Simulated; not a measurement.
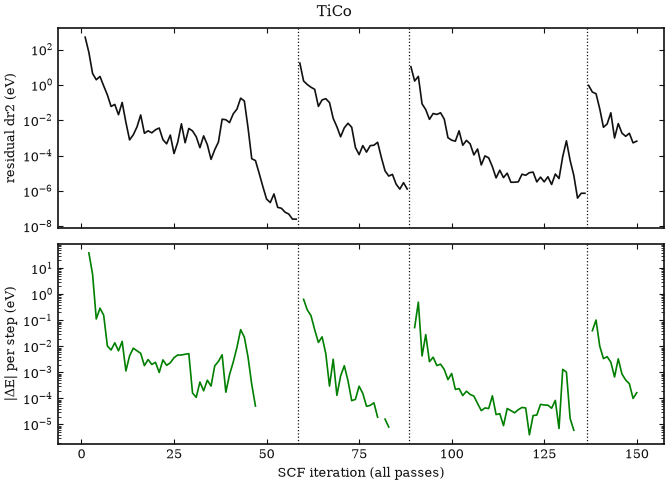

The plot shows the SCF iterations of a calculation: density residual dr2, step-to-step change of the Harris–Foulkes energy. Each stretch between dotted lines is the SCF of one geometry step of a relaxation. Energy differences below 3 × 10⁻⁶ eV aren't drawn. dr2 is the charge part; the magnetisation has a residual of its own.

Program: an electronic-structure code.

```
crystal:
  lattice:
    - [16.3, 0.0, 0.0]
    - [0.0, 15.6, 0.0]
    - [0.0, 0.0, 5.1711888771]
  atoms:
    - { symbol: Ti, position: [0.3504465144, 0.4323356084, 0.0] }
    - { symbol: Ti, position: [0.3504465144, 0.7029931749, 0.0] }
    - { symbol: Ti, position: [0.2756697717, 0.5676643916, 0.3333333333] }
    - { symbol: Ti, position: [0.5747767428, 0.2970068251, 0.0] }
    - { symbol: Ti, position: [0.5747767428, 0.5676643916, 0.0] }
    - { symbol: Ti, position: [0.5, 0.4323356084, 0.3333333333] }
    - { symbol: Ti, position: [0.4252232572, 0.2970068251, 0.6666666667] }
    - { symbol: Ti, position: [0.5, 0.7029931749, 0.3333333333] }
    - { symbol: Ti, position: [0.4252232572, 0.5676643916, 0.6666666667] }
    - { symbol: Ti, position: [0.7243302283, 0.5676643916, 0.3333333333] }
    - { symbol: Ti, position: [0.6495534856, 0.4323356084, 0.6666666667] }
    - { symbol: Ti, position: [0.6495534856, 0.7029931749, 0.6666666667] }
    - { symbol: Co, position: [0.4252232572, 0.2970068251, 0.1666666667], spin: 1.09 }
    - { symbol: Co, position: [0.4252232572, 0.5676643916, 0.1666666667], spin: 1.09 }
    - { symbol: Co, position: [0.3504465144, 0.4323356084, 0.5], spin: 1.09 }
    - { symbol: Co, position: [0.3504465144, 0.7029931749, 0.5], spin: 1.09 }
    - { symbol: Co, position: [0.2756697717, 0.5676643916, 0.8333333333], spin: 1.09 }
    - { symbol: Co, position: [0.6495534856, 0.4323356084, 0.1666666667], spin: 1.09 }
    - { symbol: Co, position: [0.5747767428, 0.2970068251, 0.5], spin: 1.09 }
    - { symbol: Co, position: [0.6495534856, 0.7029931749, 0.1666666667], spin: 1.09 }
    - { symbol: Co, position: [0.5747767428, 0.5676643916, 0.5], spin: 1.09 }
    - { symbol: Co, position: [0.5, 0.4323356084, 0.8333333333], spin: 1.09 }
    - { symbol: Co, position: [0.5, 0.7029931749, 0.8333333333], spin: 1.09 }
    - { symbol: Co, position: [0.7243302283, 0.5676643916, 0.8333333333], spin: 1.09 }
basis:
  ecutwfc: 420
kpoints:
  mp_grid: { grid: [1, 1, 11] }
hamiltonian:
  xc: pbe
scf:
  occupations: { method: gaussian, width: 0.05 }
  lower_state_search: "off"
output:
  forces: true
  stress: true
  eigenvalues: true
  populations: true
  write_density: true
  write_potential: true
  elf: true
  volumetric_format: npy
magnetization:
  spin_polarized: true
relax:
  adjacent_minimum: "off"
  f_tol: 0.02
  max_steps: 45
  cell: { fix: [a, b, alpha, beta, gamma], stress_tol: 0.03 }
```

Run as:
```bash
dft run input.yaml --threads 4 --pin off --max-ram 11264MiB --backend cpu --events-out ev --progress --plain --runs-dir out
```

Q: How did this run end?

A: It was still iterating, at step 150, when the time limit ended it. There are 4 passes, of 58, 30, 48 and 14 iterations. In pass 4, the residual comes down slowly and unevenly, and has reached only 7 × 10⁻⁴ when the run stops. After iteration 41 the program gave up density mixing and went on by direct minimisation of the free energy. The program keeps the magnetisation out of the quasi-Newton mixer until iteration 9 and then restarts the mixer with it.

Timing: the PBE cell relaxation behind this (24 atoms in its input) was stopped at its time limit after 40 min of wall time on 4 threads of AMD EPYC 9R45 (Zen 5), with a peak memory of 9.5 GiB. The host was shared, and the program was a development build.
